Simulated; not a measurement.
**Geometry relaxation, with input and output: Ga4P4H (part 1 of 3)**

- system: Ga4P4H (slab, 18 atoms in the cell)
- method: DFT PBE+D3(BJ), scalar-relativistic, plane waves, PAW, no spin polarisation

The structure derives from an entry of the Crystallography Open Database. The input holds or restrains some coordinates. Forces given for the steps count only the free coordinates. It belongs to a series of runs on one base structure; here: H2 put at a top P site.

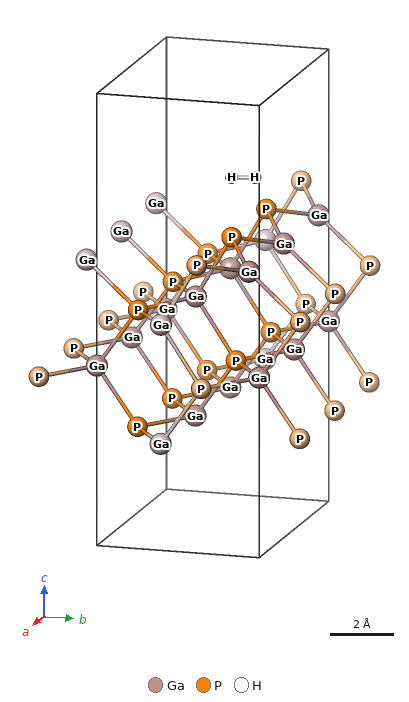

*The structure as given in the input (ball-and-stick view of the cell of the calculation, with the vacuum cut short, seen slightly off an axis; neighbours outside the cell are drawn fainter). An atom can appear more than once, as a periodic image.*

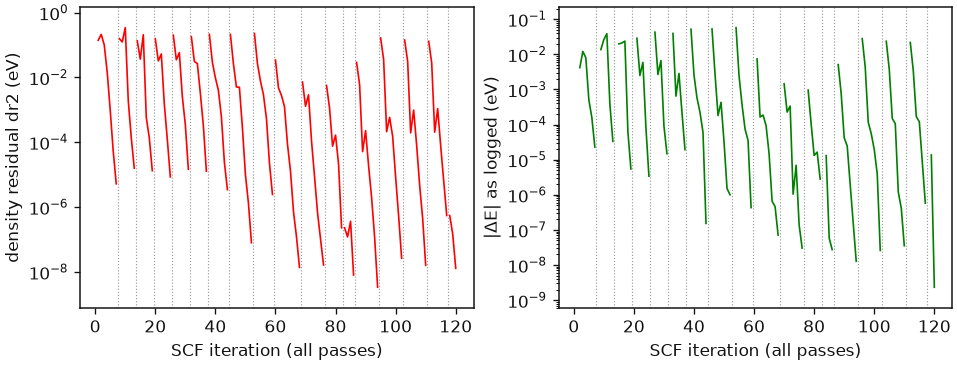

*Convergence of the self-consistent field: density residual dr2 and size of the energy change against the SCF iteration. The dotted lines part the SCF passes of the relaxation: geometry steps, rejected trials and re-solves on a re-selected basis.*

The 18 passes take 3 to 9 iterations each, 120 in all.

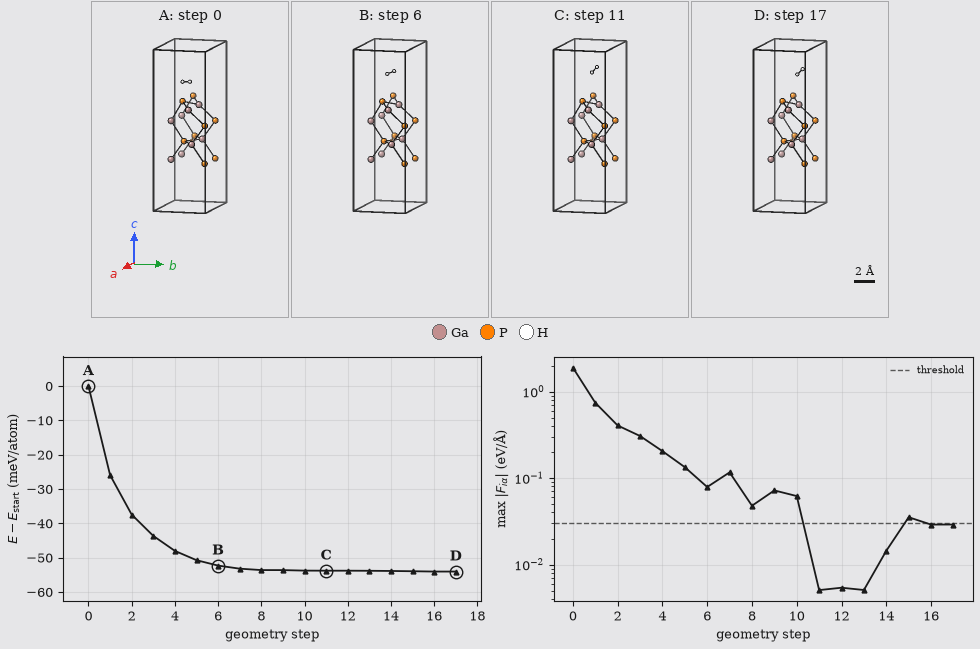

*Frames of the restrained relaxation (ball-and-stick view of the cell of the calculation, with the vacuum cut short (origin shifted), seen slightly off an axis) above the curves, on which the letters mark them (the first geometry is step 0 here and step 1 in the log).*

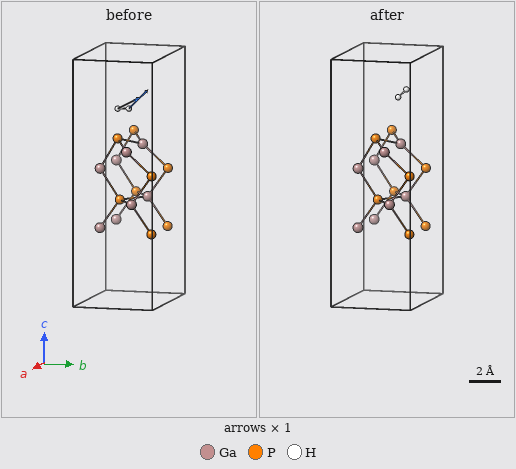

*Before (left) and after (right) the restrained relaxation, at one scale (ball-and-stick view of the cell of the calculation, with the vacuum cut short (origin shifted), seen slightly off an axis). The blue arrows give the displacements, at true length.*

H18 moves most: 1.80 Å. Largest moves by element: H 1.80 Å, P 0.01 Å. Ga stays in place. The cell stays as it was. The energy falls by 54.0 meV per atom in 17 geometry steps. The largest force component goes from 1.9 to 0.029 eV/Å. (Atoms are counted from 1 in the order of the input.)

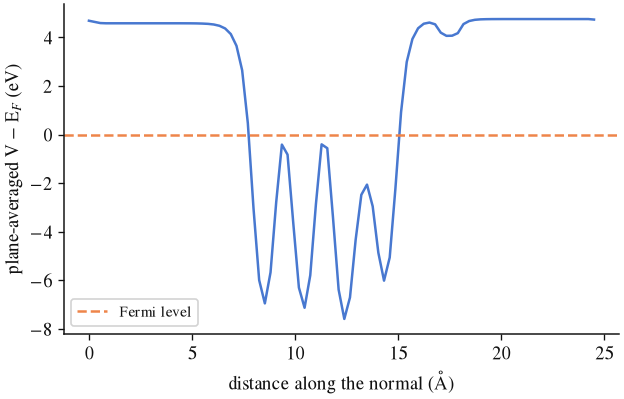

*Plane average of the electrostatic potential energy of an electron across the cell, from the Fermi level.*

The vacuum level lies 4.75 eV above the Fermi level on the upper side and 4.58 eV on the lower.

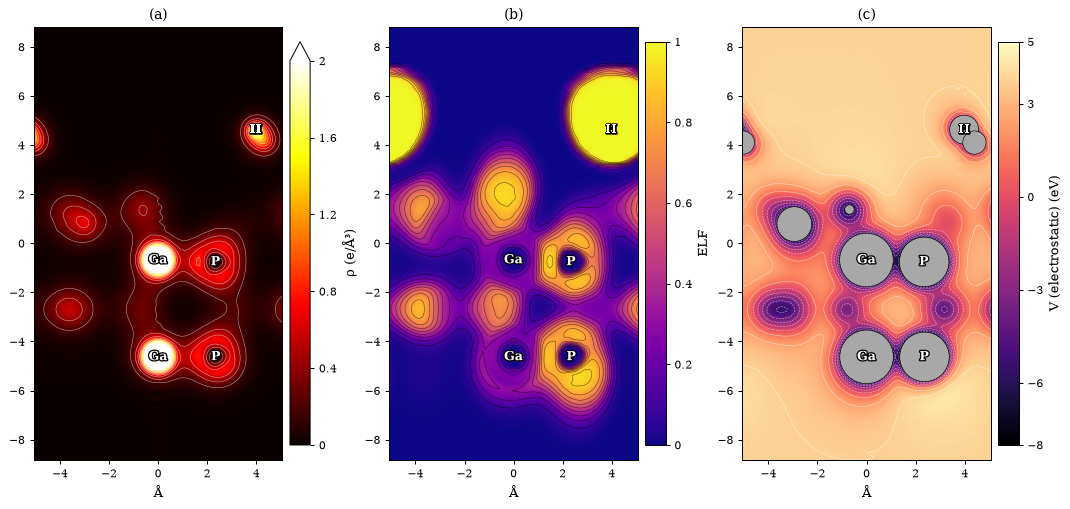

*(a) valence electron density; (b) electron localisation function; (c) electrostatic potential (local pseudopotential plus Hartree) felt by an electron on the (110) plane of the calculation cell, a cut from vacuum to vacuum. Grey discs, where drawn, cover atomic cores.*

The section cuts through Ga, P and H sites. Ga–P (2.36 Å): ρ is about 0.54 e/Å³ halfway; the ELF is about 0.75 at the midpoint. The density dies away to nearly zero in the vacuum. The strong features right at Ga lie inside the PAW spheres (semicore, d or f shells) and say nothing about bonding. Core electrons are frozen (PAW), so the fields are smoothed inside the atomic spheres.

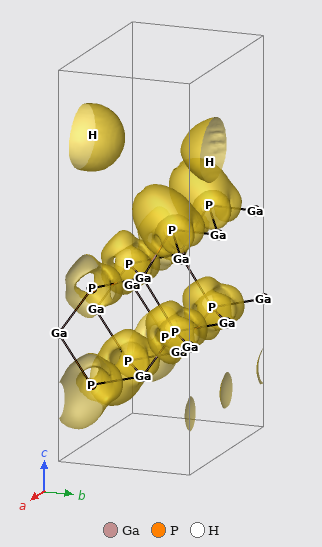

*Isosurface of the ELF at 0.75 (yellow), seen slightly off an axis. Core shells and regions of very low density are left out. Sticks mark near contacts.*

Along the contacts the grid gives the following. Ga–P (2.32 Å): the ELF is about 0.75 at the midpoint.

The input and output of the run follow.

Input
```yaml
crystal:
  lattice:
    - [7.7015734665, 0.0, 0.0]
    - [0.0, 5.4458348239, 0.0]
    - [0.0, 0.0, 24.7761800998]
  atoms:
    - { symbol: Ga, position: [0.25, 0.5, 0.3430714487] }
    - { symbol: Ga, position: [0.75, 0.5, 0.3430714487] }
    - { symbol: P, position: [0.5, 0.25, 0.3430714487] }
    - { symbol: P, position: [0.0, 0.25, 0.3430714487] }
    - { symbol: Ga, position: [0.5, 0.0, 0.4207829183] }
    - { symbol: Ga, position: [0.0, 0.0, 0.4207829183] }
    - { symbol: P, position: [0.75, 0.75, 0.4207829183] }
    - { symbol: P, position: [0.25, 0.75, 0.4207829183] }
    - { symbol: Ga, position: [0.75, 0.5019075815, 0.5024145617] }
    - { symbol: Ga, position: [0.25, 0.5019075815, 0.5024145617] }
    - { symbol: P, position: [0.0, 0.2541820646, 0.4992036469] }
    - { symbol: P, position: [0.5, 0.2541820646, 0.4992036469] }
    - { symbol: Ga, position: [0.0, -0.0634169358, 0.5614060565] }
    - { symbol: Ga, position: [0.5, -0.0634169358, 0.5614060565] }
    - { symbol: P, position: [0.25, 0.7227391874, 0.5852420374] }
    - { symbol: P, position: [0.75, 0.7227391874, 0.5852420374] }
    - { symbol: H, position: [0.75, 0.7227391874, 0.6651575043] }
    - { symbol: H, position: [0.7207813361, 0.8541139146, 0.6651575043] }
basis:
  ecutwfc: 420
kpoints:
  mp_grid: { grid: [4, 5, 1] }
hamiltonian:
  xc: pbe
  dispersion: d3bj
scf:
  occupations: { method: gaussian, width: 0.05 }
output:
  forces: true
  eigenvalues: true
  write_density: true
  write_potential: true
  elf: true
  volumetric_format: npy
relax:
  adjacent_minimum: "off"
  f_tol: 0.03
  max_steps: 70
  constraints: [{ sites: [0, 1, 2, 3, 4, 5, 6, 7] }]
efield:
  axis: 3
  dipole_correction: true
  ramp_width: 0.04
```

Launched with:
```bash
dft run input.yaml --threads 4 --pin off --max-ram 10240MiB --backend cpu --events-out ev --progress --plain --runs-dir out
```

Log
```
Engine: dft, x86_64-unknown-linux-gnu
Pseudopotentials: kind: paw
Pseudopotential: Ga, paw, valence charge 13, recommended cutoff 420 eV (normal), Ga.paw
Pseudopotential: P, paw, valence charge 5, recommended cutoff 420 eV (normal), P.paw
Pseudopotential: H, paw, valence charge 1, recommended cutoff 420 eV (normal), H.paw
Functional definition: PBE
  parameter kappa = 0.804
  parameter beta = 0.06672455060314922
  exchange = pbe_x(kappa = kappa, mu = beta*pi^2/3)
  correlation = pbe_c(beta = beta)
Crystal: 18 atoms, lattice volume = 1039.150 Å³
Basis set: ecut = 420 eV, 20309 PW (Γ), exchange–correlation on 108×80×360 points (8 copies of the dense FFT grid, shifted against one another)
Bands: 91, of which v1, the nominal top of the filled ones, is band 73 counted from 1 (72 counted from 0)
Symmetry: 1 space group operations
Space group: P1 (ITA 1), of the structure as read, at distance tolerance 1.0e-4 Å
k-points: 11 of 20 (time reversal used)
Non-local potential: Ga, projectors of the file, l = 0: 2, l = 1: 2, l = 2: 3, l = 3: 1
Non-local potential: P, projectors of the file, l = 0: 2, l = 1: 2, l = 2: 2
Non-local potential: H, projectors of the file, l = 0: 2, l = 1: 1
PAW form: soft (Blöchl's): semilocal exchange-correlation on the pseudo side does not see the compensation charge
PAW one-centre angular grid: Ga, 590 points (default); XC on 64 Gauss nodes
PAW one-centre angular grid: P, 110 points (default); XC on 64 Gauss nodes
PAW one-centre angular grid: H, 110 points (default); XC on 64 Gauss nodes
Initial density: superposition of atomic densities (neutral atoms: chi_scale 0, normalization atom), corrected by the library's trained network
Initial wavefunctions: pseudopotential atomic-orbital guess
Functional: x = pbe(κ = 0.804, μ = 0.2195149727645171), c = pbe(β = 0.06672455060314922)
SCF iter   1: F=—  HF=-36345.585034 eV  |F-HF|=—  |Δ(HF+E_count)|=         —  Δρ=2.18e-3  dr2=1.39e-1  ethr=1.77e-3  p=0.075 e·Å  D=1.31e-2 V/Å  ΔV_dip=-0.33 eV  dr2_dipole=1.14e-2  V_vac-E_F(+/−)=4.27/4.60 eV  ⟨swp⟩=8.9  Hψ=5108  notcnv=0  defer=64
efield: sawtooth ramp at fractional position 0.9841 (placed from the atoms, in the widest stretch of the axis that holds none; the zero of the levels goes with the place), width 0.0400; the density the first Hamiltonian is built on has a dipole p = 0.075 e·Å; the dipole correction subtracts the counter field D = 1.31e-2 V/Å, which shifts the + side's vacuum level by -0.33 eV against the − side's; the planar-averaged density in the ramp window peaks in size at 9.1e-6 e/Å³
preconditioner: auto → Resta (q_TF=auto, 1.967 Å⁻¹)  ε∞=2.1  [insulator: Δε(μ)=0.986 eV  Ē_g=13.500 eV  σ=0.050 eV  W_gap=1.00  n_scr=132 (ndim 8)  ℏωp=13.9 eV  f_vac=0.618  D(μ)=0.00/eV (n_scr^D=0)  ε∞_Penn≈2.1  vacuum switching on, ρ_ref=1.3e-2 e/Å³]
SCF iter   2: F=—  HF=-36345.580865 eV  |F-HF|=—  |Δ(HF+E_count)|=   4.17e-3  Δρ=1.33e-3  dr2=2.12e-1  ethr=9.54e-5  p=-0.017 e·Å  D=-2.95e-3 V/Å  ΔV_dip=0.07 eV  dr2_dipole=8.44e-2  V_vac-E_F(+/−)=4.59/4.52 eV  ⟨swp⟩=3.5  Hψ=1781  notcnv=0  defer=152
SCF iter   3: F=—  HF=-36345.568813 eV  |F-HF|=—  |Δ(HF+E_count)|=   1.21e-2  Δρ=1.03e-3  dr2=1.01e-1  ethr=9.54e-5  p=0.113 e·Å  D=1.97e-2 V/Å  ΔV_dip=-0.49 eV  dr2_dipole=3.82e-2  V_vac-E_F(+/−)=4.15/4.64 eV  ⟨swp⟩=3.1  Hψ=1107  notcnv=0  defer=152
SCF iter   4: F=—  HF=-36345.560860 eV  |F-HF|=—  |Δ(HF+E_count)|=   7.95e-3  Δρ=5.46e-4  dr2=1.44e-2  ethr=6.89e-5  p=0.078 e·Å  D=1.35e-2 V/Å  ΔV_dip=-0.33 eV  dr2_dipole=3.75e-3  V_vac-E_F(+/−)=4.25/4.58 eV  ⟨swp⟩=1.1  Hψ=1157  notcnv=0  defer=150
SCF iter   5: F=—  HF=-36345.560351 eV  |F-HF|=—  |Δ(HF+E_count)|=   5.09e-4  Δρ=1.96e-4  dr2=9.58e-4  ethr=9.89e-6  p=0.065 e·Å  D=1.14e-2 V/Å  ΔV_dip=-0.28 eV  dr2_dipole=2.08e-4  V_vac-E_F(+/−)=4.30/4.58 eV  ⟨swp⟩=2.0  Hψ=1011  notcnv=0  defer=150
SCF iter   6: F=—  HF=-36345.560510 eV  |F-HF|=—  |Δ(HF+E_count)|=   1.59e-4  Δρ=5.95e-5  dr2=5.21e-5  ethr=6.56e-7  p=0.062 e·Å  D=1.08e-2 V/Å  ΔV_dip=-0.27 eV  dr2_dipole=3.48e-6  V_vac-E_F(+/−)=4.31/4.57 eV  ⟨swp⟩=2.0  Hψ=1122  notcnv=0  defer=150
SCF iter   7: F=-36345.560535 eV  HF=-36345.560533 eV  |F-HF|=2.12e-6  |Δ(HF+E_count)|=   2.28e-5  Δρ=2.06e-5  dr2=5.21e-6  ethr=1.54e-8  p=0.061 e·Å  D=1.06e-2 V/Å  ΔV_dip=-0.26 eV  dr2_dipole=3.63e-7  V_vac-E_F(+/−)=4.31/4.57 eV  ⟨swp⟩=24.7  Hψ=13093  notcnv=0
SCF 1 converged in 7 iterations: F = -36345.560535 eV  dr2 = 5.21e-6
  greatest PAW one-centre occupation: 0.995 electrons in one spin orbital (limit 2), on the Ga atom at site 13 (counted from 0), in its partial waves of l = 2
relax step   1: F+E_penalty+E_count = -36345.56053493 eV  Δ(F+E_penalty+E_count) = +0.000e0 eV  max|allowed force component| = 1.893e0 eV/Å  Δτ_max = 0.0000 Å  (7 SCF iters, dr2 threshold 2.25e-5 eV, accepted)
Initial density: handed on by an earlier stage of this run
Initial wavefunctions: those handed on with the density
iter 1 solved again at ethr=1.07e-4 eV; its pass at ethr=3.10e-3 eV (dr2=1.56e-1 eV) is discarded
SCF iter   1: F=—  HF=-36346.052327 eV  |F-HF|=—  |Δ(HF+E_count)|=         —  Δρ=5.08e-3  dr2=1.58e-1  ethr=1.07e-4  p=0.061 e·Å  D=1.06e-2 V/Å  ΔV_dip=-0.26 eV  dr2_dipole=1.09e-2  V_vac-E_F(+/−)=4.33/4.59 eV  ⟨swp⟩=2.0  Hψ=3464  notcnv=0  defer=149
efield: sawtooth ramp at fractional position 0.9841 (handed on by an earlier solve), width 0.0400; the density the first Hamiltonian is built on has a dipole p = 0.061 e·Å; the dipole correction subtracts the counter field D = 1.06e-2 V/Å, which shifts the + side's vacuum level by -0.26 eV against the − side's; the planar-averaged density in the ramp window peaks in size at 5.1e-6 e/Å³
preconditioner: auto → Resta (q_TF=auto, 1.967 Å⁻¹)  ε∞=2.1  [insulator: Δε(μ)=0.929 eV  Ē_g=13.510 eV  σ=0.050 eV  W_gap=1.00  n_scr=132 (ndim 8)  ℏωp=13.9 eV  f_vac=0.618  D(μ)=0.00/eV (n_scr^D=0)  ε∞_Penn≈2.1  vacuum switching on, ρ_ref=1.3e-2 e/Å³]
SCF iter   2: F=—  HF=-36346.038745 eV  |F-HF|=—  |Δ(HF+E_count)|=   1.36e-2  Δρ=2.54e-3  dr2=1.24e-1  ethr=1.07e-4  p=-0.036 e·Å  D=-6.33e-3 V/Å  ΔV_dip=0.16 eV  dr2_dipole=3.53e-2  V_vac-E_F(+/−)=4.66/4.50 eV  ⟨swp⟩=2.1  Hψ=1178  notcnv=0  defer=149
SCF iter   3: F=—  HF=-36346.065098 eV  |F-HF|=—  |Δ(HF+E_count)|=   2.64e-2  Δρ=1.78e-3  dr2=3.42e-1  ethr=8.49e-5  p=0.113 e·Å  D=1.97e-2 V/Å  ΔV_dip=-0.49 eV  dr2_dipole=1.39e-1  V_vac-E_F(+/−)=4.20/4.69 eV  ⟨swp⟩=3.0  Hψ=1483  notcnv=0  defer=148  recentre
SCF iter   4: F=—  HF=-36346.026507 eV  |F-HF|=—  |Δ(HF+E_count)|=   3.86e-2  Δρ=6.35e-4  dr2=1.94e-3  ethr=8.49e-5  p=0.006 e·Å  D=1.07e-3 V/Å  ΔV_dip=-0.03 eV  dr2_dipole=8.93e-6  V_vac-E_F(+/−)=4.55/4.57 eV  ⟨swp⟩=2.0  Hψ=1082  notcnv=0  defer=148
SCF iter   5: F=—  HF=-36346.026894 eV  |F-HF|=—  |Δ(HF+E_count)|=   3.87e-4  Δρ=1.15e-4  dr2=1.38e-4  ethr=1.33e-6  p=0.007 e·Å  D=1.19e-3 V/Å  ΔV_dip=-0.03 eV  dr2_dipole=1.53e-6  V_vac-E_F(+/−)=4.55/4.58 eV  ⟨swp⟩=2.0  Hψ=1448  notcnv=0  defer=147
SCF iter   6: F=-36346.026926 eV  HF=-36346.026927 eV  |F-HF|=1.69e-6  |Δ(HF+E_count)|=   3.31e-5  Δρ=3.02e-5  dr2=1.58e-5  ethr=6.85e-8  p=0.010 e·Å  D=1.68e-3 V/Å  ΔV_dip=-0.04 eV  dr2_dipole=1.12e-7  V_vac-E_F(+/−)=4.53/4.58 eV  ⟨swp⟩=23.2  Hψ=11720  notcnv=0
SCF 2 converged in 6 iterations: F = -36346.026926 eV  dr2 = 1.58e-5
  Residual-converged pass: ⟨swp⟩=1.1  Hψ=1046  notcnv=0  max |occ|·‖R‖ = 7.0e-9 eV (tolerance 1.0e-8 eV)  dr2=1.58e-5  dr2_onsite=7.41e-7  max |Δocc| = 4.3e-47
  greatest PAW one-centre occupation: 0.995 electrons in one spin orbital (limit 2), on the Ga atom at site 12 (counted from 0), in its partial waves of l = 2
relax step   2: F+E_penalty+E_count = -36346.02692569 eV  Δ(F+E_penalty+E_count) = -4.664e-1 eV  max|allowed force component| = 7.436e-1 eV/Å  Δτ_max = 0.1949 Å  (6 SCF iters, dr2 threshold 1.00e-4 eV, accepted)
[... from here on the SCF iterations and repeated set-up lines of each step are left out, up to the last step ...]
SCF 3 converged in 6 iterations: F = -36346.234017 eV  dr2 = 1.32e-5
relax step   3: F+E_penalty+E_count = -36346.23401660 eV  Δ(F+E_penalty+E_count) = -2.071e-1 eV  max|allowed force component| = 4.057e-1 eV/Å  Δτ_max = 0.1949 Å  (6 SCF iters, dr2 threshold 3.46e-5 eV, accepted)
SCF 4 converged in 6 iterations: F = -36346.345666 eV  dr2 = 8.53e-6
relax step   4: F+E_penalty+E_count = -36346.34566566 eV  Δ(F+E_penalty+E_count) = -1.116e-1 eV  max|allowed force component| = 3.067e-1 eV/Å  Δτ_max = 0.1980 Å  (6 SCF iters, dr2 threshold 2.54e-5 eV, accepted)
SCF 5 converged in 6 iterations: F = -36346.424282 eV  dr2 = 1.46e-5
relax step   5: F+E_penalty+E_count = -36346.42428205 eV  Δ(F+E_penalty+E_count) = -7.862e-2 eV  max|allowed force component| = 2.049e-1 eV/Å  Δτ_max = 0.2000 Å  (6 SCF iters, dr2 threshold 2.80e-5 eV, accepted)
SCF 6 converged in 6 iterations: F = -36346.473089 eV  dr2 = 1.28e-5
relax step   6: F+E_penalty+E_count = -36346.47308944 eV  Δ(F+E_penalty+E_count) = -4.881e-2 eV  max|allowed force component| = 1.337e-1 eV/Å  Δτ_max = 0.1945 Å  (6 SCF iters, dr2 threshold 1.88e-5 eV, accepted)
SCF 7 converged in 7 iterations: F = -36346.501456 eV  dr2 = 3.45e-6
relax step   7: F+E_penalty+E_count = -36346.50145563 eV  Δ(F+E_penalty+E_count) = -2.837e-2 eV  max|allowed force component| = 7.881e-2 eV/Å  Δτ_max = 0.2000 Å  (7 SCF iters, dr2 threshold 7.61e-6 eV, accepted)
SCF 8 converged in 8 iterations: F = -36346.517583 eV  dr2 = 7.92e-8
relax step   8: F+E_penalty+E_count = -36346.51758279 eV  Δ(F+E_penalty+E_count) = -1.613e-2 eV  max|allowed force component| = 1.164e-1 eV/Å  Δτ_max = 0.2000 Å  (8 SCF iters, dr2 threshold 2.16e-6 eV, accepted)
SCF 9 converged in 7 iterations: F = -36346.524909 eV  dr2 = 2.44e-6
relax step   9: F+E_penalty+E_count = -36346.52490893 eV  Δ(F+E_penalty+E_count) = -7.326e-3 eV  max|allowed force component| = 4.789e-2 eV/Å  Δτ_max = 0.2000 Å  (7 SCF iters, dr2 threshold 4.71e-6 eV, accepted)
SCF 10 converged in 9 iterations: F = -36346.525078 eV  dr2 = 1.37e-8
relax step  10: F+E_penalty+E_count = -36346.52507823 eV  Δ(F+E_penalty+E_count) = -1.693e-4 eV  max|allowed force component| = 7.197e-2 eV/Å  Δτ_max = 0.0876 Å  (9 SCF iters, accepted)
SCF 11 converged in 8 iterations: F = -36346.527706 eV  dr2 = 1.63e-8
relax step  11: F+E_penalty+E_count = -36346.52770643 eV  Δ(F+E_penalty+E_count) = -2.628e-3 eV  max|allowed force component| = 6.193e-2 eV/Å  Δτ_max = 0.0369 Å  (8 SCF iters, accepted)
SCF 12 converged in 6 iterations: F = -36346.528161 eV  dr2 = 2.28e-7
```

The PBE+D3(BJ) relaxation behind this (18 atoms in its input) took 9 min of wall time on 4 threads of Intel Xeon Platinum 8259CL (Skylake/Cascade Lake), with a peak memory of 2.5 GiB. The host was shared with other jobs. The program was a development build.
